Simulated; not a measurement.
# CdSe (P6_3mc): the host for defect calculations

Before any defect goes in: CdSe (P6_3mc) at rest, and how it screens a charge.

Calculated with an electronic-structure code; plane-wave PAW DFT, r2SCAN; relaxation of the host's cell and atoms; PAW set soft_1, in the first sound run; inputs show where later runs differ.

### 1. Starting point

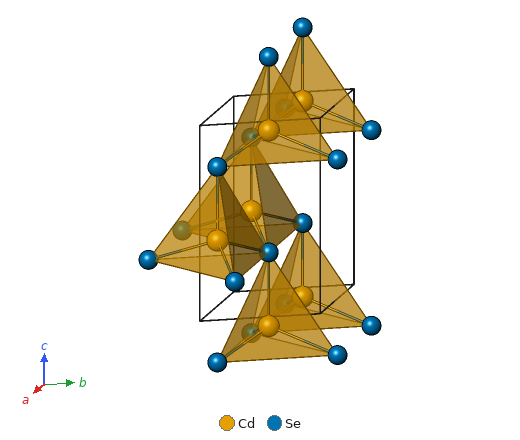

The starting structure, seen slightly off an axis (cadmium orange, selenium blue). 2×1×1 cells are drawn. Some periodic images of atoms are drawn too.

### 2. Host cell relaxation

Lattice and positions are set free, within the symmetry that the program keeps.

Contents of cell/input.yaml:

```yaml
crystal:
  lattice:
    - [4.3, 0.0, 0.0]
    - [-2.15, 3.7239092, 0.0]
    - [0.0, 0.0, 7.0]
  atoms:
    - { symbol: Cd, position: [0.333333, 0.666667, 0.0] }
    - { symbol: Cd, position: [0.666667, 0.333333, 0.5] }
    - { symbol: Se, position: [0.333333, 0.666667, 0.376] }
    - { symbol: Se, position: [0.666667, 0.333333, 0.876] }
basis:
  ecutwfc: 500
  xc_grid: 2
hamiltonian:
  xc: r2scan
  pseudopotentials: { kind: paw, paw: { folder: soft_1 } }
kpoints:
  mp_grid: { grid: [8, 8, 4] }
scf:
  occupations: { method: fixed }
  max_iter: 100
relax:
  f_tol: 0.005
  max_steps: 60
  cell: {}
output:
  forces: true
  stress: true
checkpoint:
  write: "../cell.run"
  compress: false
  write_wavefunctions: false
  write_every: 100000
```

Command:

```console
> dft run input.yaml --threads 32 --pin off --max-ram 56524MiB --backend cuda --events-out ev --progress --plain --runs-dir out --max-vram 78GiB
```

Numbers of over 12 decimals in the logs are rounded to 6 here.

Output:

```text
Warning: the atoms were moved onto the symmetric positions of the space group found under crystal.symmetry.tolerance 1.0e-5 (fractional; no operation is sought that the atoms, as they stand in a round [...]
Engine: dft, aarch64-unknown-linux-gnu
[...]
Pseudopotential: Cd, paw, valence charge 20, recommended cutoff 500 eV (meta_gga), soft_1/Cd.paw
Pseudopotential: Se, paw, valence charge 16, recommended cutoff 500 eV (meta_gga), soft_1/Se.paw
Functional definition: r2SCAN
[...]
Crystal: 4 atoms, lattice volume = 112.090 Å³
Basis set: ecut = 500 eV, 2827 PW (Γ), exchange–correlation on 64×64×108 points (8 copies of the dense FFT grid, shifted against one another)
Bands: 44, of which v1, the nominal top of the filled ones, is band 36 counted from 1 (35 counted from 0)
[...]
Space group: P63mc (ITA 186), of the structure as read, at distance tolerance 4.8e-5 Å
k-points: 30 of 256 (time reversal used)
[...]
SCF 4 converged in 7 iterations: F = -27495.823122 eV  dr2 = 7.39e-12
relax step   4: F+E_penalty+E_count = -27495.82312156 eV  Δ(F+E_penalty+E_count) = -1.172e-3 eV  max|allowed force component| = 5.865e-4 eV/Å  Δτ_max = 0.0000 Å  P = -0.031 GPa  Ω = 115.532 Å³  stress [...]
basis re-selected at this cell: Δ(F+E_penalty+E_count) = -1.172e-3 eV, ΔP = +0.002 GPa vs the last step (what re-selecting the basis moved, of the pressure what is left beyond the Pulay correction tha [...]
SCF converged after 7 iterations
Free energy (F): -27495.823122 eV
[...]
Fermi energy:    6.629441 eV
--- Per-component energies (eV) ---
[...]
--- Forces (eV/Å), atoms counted from 1 ---
[...]
--- Stress (GPa, compression-positive) ---
       -0.031590      -0.000000       0.000000
        0.000000      -0.031590      -0.000000
        0.000000      -0.000000      -0.029233
  P = ⅓ Tr σ = -0.0308 GPa (-0.308 kbar)
--- Band table (eV; the first three rows and the last of 30) ---
[...]
--- Relaxed structure (3 steps of the walk, 3 accepted, 1 SCFs on fresh bases) ---
[...]
```

It took 2.8 s on 1 × NVIDIA GB200 with 32 threads of Arm Neoverse V2, shared host; peak memory 1.1 GiB.

The steps of the relaxation:

```
step  energy less that of the first step (eV)  largest force component (eV/Å)  pressure (GPa)  volume (Å³)
   1                                   0.0000                          0.0087            1.63       112.09
   2                                  -0.0124                          0.0010           -0.61       116.88
   3                                  -0.0156                          0.0006           -0.03       115.53
  4*                                  -0.0168                          0.0006           -0.03       115.53
```

Relaxation steps marked * repeat the geometry before them on a plane-wave basis chosen anew for their cell, so energy and pressure can jump there.

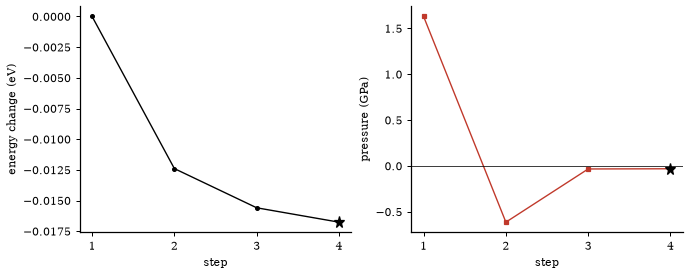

Energy and pressure along the relaxation. Stars mark steps on a basis chosen anew.

```
conventional cell, symmetrised  before  after  change
                         a (Å)   4.300  4.341  +1.0 %
                         b (Å)   4.300  4.341  +1.0 %
                         c (Å)   7.000  7.080  +1.1 %
              volume (Å³/atom)   28.02  28.88  +3.1 %
```

Final coordinates:

```xyz
4
Lattice="4.3409 0.0000 0.0000 -2.1704 3.7593 0.0000 0.0000 0.0000 7.0797" Properties=species:S:1:pos:R:3 pbc="T T T"
Cd    0.0000    2.5062    0.0004
Cd    2.1704    1.2531    3.5402
Se    0.0000    2.5062    2.6615
Se    2.1704    1.2531    6.2014
```

Numbers from this step:

| Property | Result |
| --- | --- |
| pressure | -0.03080 GPa |

The relaxation ends with a largest force component of 5.9e-4 eV/Å and a pressure of -0.03 GPa.

### 3. Dielectric tensors of the host

The response to a uniform electric field gives the electronic dielectric tensor.

This step: plane-wave PAW DFPT, PBEsol; dielectric tensors, Born charges and zone-centre modes of the host; PAW set soft_1.

Contents of eps/input.yaml:

```yaml
crystal:
  lattice:
    - [4.3408983867, 0.0, 0.0]
    - [-2.1704491933, 3.7593282781, 0.0]
    - [0.0, 0.0, 7.0796634709]
  atoms:
    - { symbol: Cd, position: [0.3333333333, 0.6666666667, 5.72239e-05] }
    - { symbol: Cd, position: [0.6666666667, 0.3333333333, 0.5000572239] }
    - { symbol: Se, position: [0.3333333333, 0.6666666667, 0.3759427761] }
    - { symbol: Se, position: [0.6666666667, 0.3333333333, 0.8759427761] }
basis:
  ecutwfc: 420
hamiltonian:
  xc: pbesol
  pseudopotentials: { kind: paw, paw: { folder: soft_1 }, xc_functional: pbe }
kpoints:
  mp_grid: { grid: [6, 6, 4] }
scf:
  occupations: { method: fixed }
  max_iter: 100
phonons:
  method: dfpt
  dielectric: true
  rigid_motions: translations
```

Output:

```text
[...]
Crystal: 4 atoms, lattice volume = 115.532 Å³
Basis set: ecut = 420 eV, 2273 PW (Γ), exchange–correlation on 60×60×96 points (8 copies of the dense FFT grid, shifted against one another)
Bands: 44, of which v1, the nominal top of the filled ones, is band 36 counted from 1 (35 counted from 0)
[...]
k-points: 47 of 144 (irreducible under 2 space group operations, time reversal used)
[...]
SCF iter   1: F=—  HF=-27220.045816 eV  |F-HF|=—  |Δ(HF+E_count)|=         —  Δρ=4.88e-2  dr2=2.84e0  ethr=3.10e-3  ⟨swp⟩=4.4  Hψ=6277  notcnv=0  defer=279
[...]
SCF iter   5: F=-27218.920525 eV  HF=-27218.920525 eV  |F-HF|=2.02e-8  |Δ(HF+E_count)|=   2.58e-7  Δρ=2.46e-6  dr2=1.19e-8  ethr=2.59e-10
SCF 1 converged in 5 iterations: F = -27218.920525 eV  dr2 = 1.19e-8
[...]
WARN: field response: inside a basis, on 14×14×8 points, no mesh in reach settles it: take ε∞, Z* and everything formed from them with what they may err, as stated (eps_inf_uncertainty, zstar_uncertai [...]
WARN: field response: ε∞ stands inside a basis, on 14×14×8 points; the force constants stand on the 6×6×4 k-mesh, whose period is 7.67 times the interband length at k = (0.0000, 0.0000, 0.0000), direc [...]
SCF converged after 11 iterations
Free energy (F): -27218.950213 eV
[...]
Fermi energy:    6.795689 eV
[...]
--- Band table (eV; the first three rows and the last of 47) ---
[...]
--- Phonons (Γ-DFPT): 4 representative perturbations + reference (Σ response iterations 23) ---
  k mesh reduced under 2 symmetry operations, with k and −k counted as one. Each operation leaves every solved perturbation unchanged. A smaller set is not considered because the run solves the response to a homogeneous field
  ASR residual: 1.229e-5 → 0.000e0 eV/Å²; symmetrization residual: 2.953e-9 eV/Å²
  ASR residual per site (eV/Å²): 9.10e-6 9.10e-6 1.23e-5 1.23e-5
  Γ frequencies (cm⁻¹): 0.00 0.00 0.00 35.46 35.46 118.72 156.64 161.06 161.06 163.00 163.00 176.09
  ε∞ (high-frequency dielectric tensor):
        8.024589     0.000000     0.000000
       -0.000000     8.024589     0.000000
        0.000000     0.000000     8.092318
  ε⁰ (static dielectric tensor: ions relaxed, cell fixed):
       11.427283     0.000000     0.000000
       -0.000000    11.427283     0.000000
        0.000000     0.000000    12.092609
  ε⁰ − ε∞ (ionic part):
        3.402694     0.000000     0.000000
        0.000000     3.402694     0.000000
        0.000000     0.000000     4.000291
  softest optical mode at Γ: 35.46 cm⁻¹; the repairs (sum rule, projections) moved no ω² at Γ by more than (0.21 cm⁻¹)²
  Born effective charges Z* (e; rows j = field, columns β = displacement):
    site 0:
         2.19236    0.00000    0.00000
         0.00000    2.19236    0.00000
        -0.00000    0.00000    2.31190
    site 1:
         2.19236    0.00000    0.00000
        -0.00000    2.19236    0.00000
        -0.00000    0.00000    2.31190
    site 2:
        -2.19236   -0.00000   -0.00000
        -0.00000   -2.19236   -0.00000
        -0.00000   -0.00000   -2.31190
    site 3:
        -2.19236   -0.00000    0.00000
        -0.00000   -2.19236   -0.00000
         0.00000   -0.00000   -2.31190
  Z* charge neutrality: 1.431e-2 e pre-enforcement
  solved inside a basis spanned on kpoints, on 14×14×8 k-points transformed towards the longest dipole, which do not settle them: ε∞ is read to err by 1.0e-1, Z* by 1.0e-1 e (field_mesh: kpoints solves on kpoints); Z* is corrected for what the basis lacks
  optical modes at Γ without the LO–TO term, one row a degenerate level:
      ω (cm⁻¹)  modes    IR ((D/Å)²/amu)
         35.46      2             0.0000
        118.72      1             0.0000
        156.64      1             5.3168
        161.06      2             9.5623
        163.00      2             0.0000
        176.09      1             0.0000
  optical modes at Γ + LO–TO along q̂ = [1.0000, 0.0000, 0.0000]:
      ω (cm⁻¹)  modes    IR ((D/Å)²/amu)
         35.46      2             0.0000
        118.72      1             0.0000
        156.64      1             5.3168
        161.06      1             4.7812
        163.00      2             0.0000
        176.09      1             0.0000
        192.20      1             4.7812
  optical modes at Γ + LO–TO along q̂ = [0.0000, 1.0000, 0.0000]:
      ω (cm⁻¹)  modes    IR ((D/Å)²/amu)
         35.46      2             0.0000
        118.72      1             0.0000
        156.64      1             5.3168
        161.06      1             4.7812
        163.00      2             0.0000
        176.09      1             0.0000
        192.20      1             4.7812
  optical modes at Γ + LO–TO along q̂ = [0.0000, 0.0000, 1.0000]:
      ω (cm⁻¹)  modes    IR ((D/Å)²/amu)
         35.46      2             0.0000
        118.72      1             0.0000
        161.06      2             9.5623
        163.00      2             0.0000
        176.09      1             0.0000
        191.48      1             5.3168
[...]
```

Wall time 17 s (1 × NVIDIA GB200 with 32 threads); peak memory 5.4 GiB.

Electronic dielectric tensor:

```
8.02 0.00 0.00
0.00 8.02 0.00
0.00 0.00 8.09
```

Static dielectric tensor:

```
11.43  0.00  0.00
 0.00 11.43  0.00
 0.00  0.00 12.09
```

The principal values of the electronic dielectric tensor are 8.02, 8.02 and 8.09. The principal values of the static dielectric tensor are 11.43, 11.43 and 12.09.

### 4. Primitive cell on a dense mesh

A dense mesh gives the host's converged energy, against which the supercell's sampling is tested.

This step: plane-wave PAW DFT, r2SCAN; single point of the host's primitive cell on a dense mesh; PAW set soft_1.

Contents of dense/input.yaml:

```yaml
crystal:
  lattice:
    - [4.3408983867, 0.0, 0.0]
    - [-2.1704491933, 3.7593282781, 0.0]
    - [0.0, 0.0, 7.0796634709]
  atoms:
    - { symbol: Cd, position: [0.3333333333, 0.6666666667, 5.72239e-05] }
    - { symbol: Cd, position: [0.6666666667, 0.3333333333, 0.5000572239] }
    - { symbol: Se, position: [0.3333333333, 0.6666666667, 0.3759427761] }
    - { symbol: Se, position: [0.6666666667, 0.3333333333, 0.8759427761] }
basis:
  ecutwfc: 500
  xc_grid: 2
hamiltonian:
  xc: r2scan
  pseudopotentials: { kind: paw, paw: { folder: soft_1 } }
kpoints:
  mp_grid: { grid: [8, 8, 4] }
scf:
  occupations: { method: fermi_dirac, width: 0.01 }
  max_iter: 80
```

Output:

```text
[...]
Crystal: 4 atoms, lattice volume = 115.532 Å³
Basis set: ecut = 500 eV, 2875 PW (Γ), exchange–correlation on 64×64×108 points (8 copies of the dense FFT grid, shifted against one another)
Bands: 41, of which v1, the nominal top of the filled ones, is band 36 counted from 1 (35 counted from 0)
[...]
k-points: 30 of 256 (time reversal used)
[...]
SCF iter   2: F=—  HF=-27495.862948 eV  |F-HF|=—  |Δ(HF+E_count)|=   7.36e-1  Δρ=2.04e-2  dr2=3.36e-1  dr2_τ=2.87e-2  ethr=3.10e-3  ⟨swp⟩=3.0  Hψ=2160  notcnv=0  defer=30
[...]
SCF iter   7: F=—  HF=-27495.823119 eV  |F-HF|=—  |Δ(HF+E_count)|=   1.40e-3  Δρ=4.62e-5  dr2=2.61e-6  dr2_τ=4.06e-8  ethr=9.57e-8  ⟨swp⟩=2.0  Hψ=1809  notcnv=0  defer=30
SCF iter   8: F=-27495.823122 eV  HF=-27495.823121 eV  |F-HF|=5.91e-8  |Δ(HF+E_count)|=   2.17e-6  Δρ=8.07e-6  dr2=9.30e-8  dr2_τ=3.31e-9  ethr=1.60e-10  ⟨swp⟩=2.0  Hψ=3450  notcnv=0
SCF 1 converged in 8 iterations: F = -27495.823122 eV  dr2 = 9.30e-8
[...]
SCF converged after 8 iterations
Free energy (F): -27495.823122 eV
[...]
Fermi energy:    7.181609 eV
[...]
```

It took 1.1 s on 1 × NVIDIA GB200 with 32 threads; peak memory 1 GiB; 2.5 s of CPU time.

Reading the cycles: dr2 is the Hartree energy of the density residual (eV), the measure of convergence; HF is the Harris–Foulkes estimate of the energy, which meets the free energy F at convergence.

### 5. Self-consistent run

This step: plane-wave PAW DFT, r2SCAN; single point of the defect-free supercell, a test of its k-points; PAW set soft_1.

System of this step: CdSe (P6_3mc). The cell holds 72 atoms: 36 Cd and 36 Se. Cell: a = 13.023 Å, b = 13.023 Å, c = 14.159 Å, α = 90.0°, β = 90.0°, γ = 120.0°.

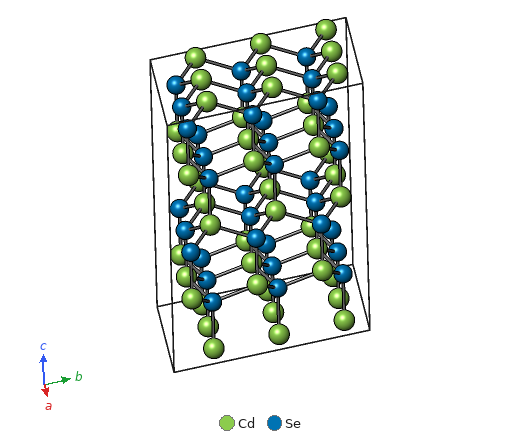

The cell of this step (cadmium green, selenium blue). Some periodic images of atoms are drawn too.

Contents of pristine.sampling/input.yaml:

```yaml
crystal:
  lattice:
    - [13.02269516, 0.0, 0.0]
    - [-6.51134758, 11.2779848343, 0.0]
    - [0.0, 0.0, 14.1593269417]
  atoms:
    - { symbol: Cd, position: [0.1111111111, 0.2222222222, 2.8612e-05] }
    - { symbol: Cd, position: [0.2222222222, 0.1111111111, 0.250028612] }
    - { symbol: Se, position: [0.1111111111, 0.2222222222, 0.187971388] }
    - { symbol: Se, position: [0.2222222222, 0.1111111111, 0.437971388] }
    - { symbol: Cd, position: [0.1111111111, 0.2222222222, 0.500028612] }
    - { symbol: Cd, position: [0.2222222222, 0.1111111111, 0.7500286119] }
    - { symbol: Se, position: [0.1111111111, 0.2222222222, 0.687971388] }
    - { symbol: Se, position: [0.2222222222, 0.1111111111, 0.937971388] }
    - { symbol: Cd, position: [0.1111111111, 0.5555555556, 2.8612e-05] }
    - { symbol: Cd, position: [0.2222222222, 0.4444444444, 0.250028612] }
    - { symbol: Se, position: [0.1111111111, 0.5555555556, 0.187971388] }
    - { symbol: Se, position: [0.2222222222, 0.4444444444, 0.437971388] }
    - { symbol: Cd, position: [0.1111111111, 0.5555555556, 0.500028612] }
    - { symbol: Cd, position: [0.2222222222, 0.4444444444, 0.7500286119] }
    - { symbol: Se, position: [0.1111111111, 0.5555555556, 0.687971388] }
    - { symbol: Se, position: [0.2222222222, 0.4444444444, 0.937971388] }
    - { symbol: Cd, position: [0.1111111111, 0.8888888889, 2.8612e-05] }
    - { symbol: Cd, position: [0.2222222222, 0.7777777778, 0.250028612] }
    - { symbol: Se, position: [0.1111111111, 0.8888888889, 0.187971388] }
    - { symbol: Se, position: [0.2222222222, 0.7777777778, 0.437971388] }
    - { symbol: Cd, position: [0.1111111111, 0.8888888889, 0.500028612] }
    - { symbol: Cd, position: [0.2222222222, 0.7777777778, 0.7500286119] }
    - { symbol: Se, position: [0.1111111111, 0.8888888889, 0.687971388] }
    - { symbol: Se, position: [0.2222222222, 0.7777777778, 0.937971388] }
    - { symbol: Cd, position: [0.4444444444, 0.2222222222, 2.8612e-05] }
    - { symbol: Cd, position: [0.5555555556, 0.1111111111, 0.250028612] }
    - { symbol: Se, position: [0.4444444444, 0.2222222222, 0.187971388] }
    - { symbol: Se, position: [0.5555555556, 0.1111111111, 0.437971388] }
    - { symbol: Cd, position: [0.4444444444, 0.2222222222, 0.500028612] }
    - { symbol: Cd, position: [0.5555555556, 0.1111111111, 0.7500286119] }
    - { symbol: Se, position: [0.4444444444, 0.2222222222, 0.687971388] }
    - { symbol: Se, position: [0.5555555556, 0.1111111111, 0.937971388] }
    - { symbol: Cd, position: [0.4444444444, 0.5555555556, 2.8612e-05] }
    - { symbol: Cd, position: [0.5555555556, 0.4444444444, 0.250028612] }
    - { symbol: Se, position: [0.4444444444, 0.5555555556, 0.187971388] }
    - { symbol: Se, position: [0.5555555556, 0.4444444444, 0.437971388] }
    - { symbol: Cd, position: [0.4444444444, 0.5555555556, 0.500028612] }
    - { symbol: Cd, position: [0.5555555556, 0.4444444444, 0.7500286119] }
    - { symbol: Se, position: [0.4444444444, 0.5555555556, 0.687971388] }
    - { symbol: Se, position: [0.5555555556, 0.4444444444, 0.937971388] }
    - { symbol: Cd, position: [0.4444444444, 0.8888888889, 2.8612e-05] }
    - { symbol: Cd, position: [0.5555555556, 0.7777777778, 0.250028612] }
    - { symbol: Se, position: [0.4444444444, 0.8888888889, 0.187971388] }
    - { symbol: Se, position: [0.5555555556, 0.7777777778, 0.437971388] }
    - { symbol: Cd, position: [0.4444444444, 0.8888888889, 0.500028612] }
    - { symbol: Cd, position: [0.5555555556, 0.7777777778, 0.7500286119] }
    - { symbol: Se, position: [0.4444444444, 0.8888888889, 0.687971388] }
    - { symbol: Se, position: [0.5555555556, 0.7777777778, 0.937971388] }
    - { symbol: Cd, position: [0.7777777778, 0.2222222222, 2.8612e-05] }
    - { symbol: Cd, position: [0.8888888889, 0.1111111111, 0.250028612] }
    - { symbol: Se, position: [0.7777777778, 0.2222222222, 0.187971388] }
    - { symbol: Se, position: [0.8888888889, 0.1111111111, 0.437971388] }
    - { symbol: Cd, position: [0.7777777778, 0.2222222222, 0.500028612] }
    - { symbol: Cd, position: [0.8888888889, 0.1111111111, 0.7500286119] }
    - { symbol: Se, position: [0.7777777778, 0.2222222222, 0.687971388] }
    - { symbol: Se, position: [0.8888888889, 0.1111111111, 0.937971388] }
    - { symbol: Cd, position: [0.7777777778, 0.5555555556, 2.8612e-05] }
    - { symbol: Cd, position: [0.8888888889, 0.4444444444, 0.250028612] }
    - { symbol: Se, position: [0.7777777778, 0.5555555556, 0.187971388] }
    - { symbol: Se, position: [0.8888888889, 0.4444444444, 0.437971388] }
    - { symbol: Cd, position: [0.7777777778, 0.5555555556, 0.500028612] }
    - { symbol: Cd, position: [0.8888888889, 0.4444444444, 0.7500286119] }
    - { symbol: Se, position: [0.7777777778, 0.5555555556, 0.687971388] }
    - { symbol: Se, position: [0.8888888889, 0.4444444444, 0.937971388] }
    - { symbol: Cd, position: [0.7777777778, 0.8888888889, 2.8612e-05] }
    - { symbol: Cd, position: [0.8888888889, 0.7777777778, 0.250028612] }
    - { symbol: Se, position: [0.7777777778, 0.8888888889, 0.187971388] }
    - { symbol: Se, position: [0.8888888889, 0.7777777778, 0.437971388] }
    - { symbol: Cd, position: [0.7777777778, 0.8888888889, 0.500028612] }
    - { symbol: Cd, position: [0.8888888889, 0.7777777778, 0.7500286119] }
    - { symbol: Se, position: [0.7777777778, 0.8888888889, 0.687971388] }
    - { symbol: Se, position: [0.8888888889, 0.7777777778, 0.937971388] }
basis:
  ecutwfc: 500
  xc_grid: 2
hamiltonian:
  xc: r2scan
  pseudopotentials: { kind: paw, paw: { folder: soft_1 } }
kpoints:
  mp_grid: { grid: [1, 1, 1], shift: [0.25, 0.25, 0.25] }
scf:
  occupations: { method: fermi_dirac, width: 0.01 }
  max_iter: 80
```

Output:

```text
[...]
Crystal: 72 atoms, lattice volume = 2079.577 Å³
Basis set: ecut = 500 eV, 52785 PW (Γ), exchange–correlation on 192×192×216 points (8 copies of the dense FFT grid, shifted against one another)
Bands: 720, of which v1, the nominal top of the filled ones, is band 648 counted from 1 (647 counted from 0)
[...]
k-points: 1
[...]
SCF iter   2: F=—  HF=-494926.615308 eV  |F-HF|=—  |Δ(HF+E_count)|=    1.34e1  Δρ=2.05e-2  dr2=6.21e0  dr2_τ=5.13e-1  ethr=3.10e-3  ⟨swp⟩=3.0  Hψ=1157  notcnv=0  defer=68
[...]
SCF iter   8: F=—  HF=-494925.805735 eV  |F-HF|=—  |Δ(HF+E_count)|=   1.66e-2  Δρ=8.69e-6  dr2=1.99e-6  dr2_τ=7.34e-8  ethr=4.06e-9  ⟨swp⟩=2.0  Hψ=1156  notcnv=0  defer=68
SCF iter   9: F=-494925.805737 eV  HF=-494925.805737 eV  |F-HF|=4.54e-9  |Δ(HF+E_count)|=   1.81e-6  Δρ=2.04e-6  dr2=1.03e-7  dr2_τ=1.33e-9  ethr=7.72e-11  ⟨swp⟩=3.0  Hψ=1866  notcnv=0
SCF 1 converged in 9 iterations: F = -494925.805737 eV  dr2 = 1.03e-7
[...]
SCF converged after 9 iterations
Free energy (F): -494925.805737 eV
[...]
Fermi energy:    7.674396 eV
[...]
```

It took 2.1 s on 1 × NVIDIA GB200 with 32 threads; peak memory 1.5 GiB; 5.2 s of CPU time.

Numbers from this step:

* energy over dense mesh: -0.01374 eV/atom

(Continued in part 2 of 2.)

[Logs are printed without paths, hosts, clocks, repeated set-up lines and the standing remarks that a program may print on its own settings, such as how far it seeks lower states.]

[Hosts, paths, dates, database ids (printed as entryN), source tags and the programs' standing remarks are cut or masked in the printed files.]

[Runs of the host that timed out are not shown.]

[For some hosts the program warned that the k-mesh of the response run may be too coarse for force constants and the static dielectric constant; such warnings are not always shown.]
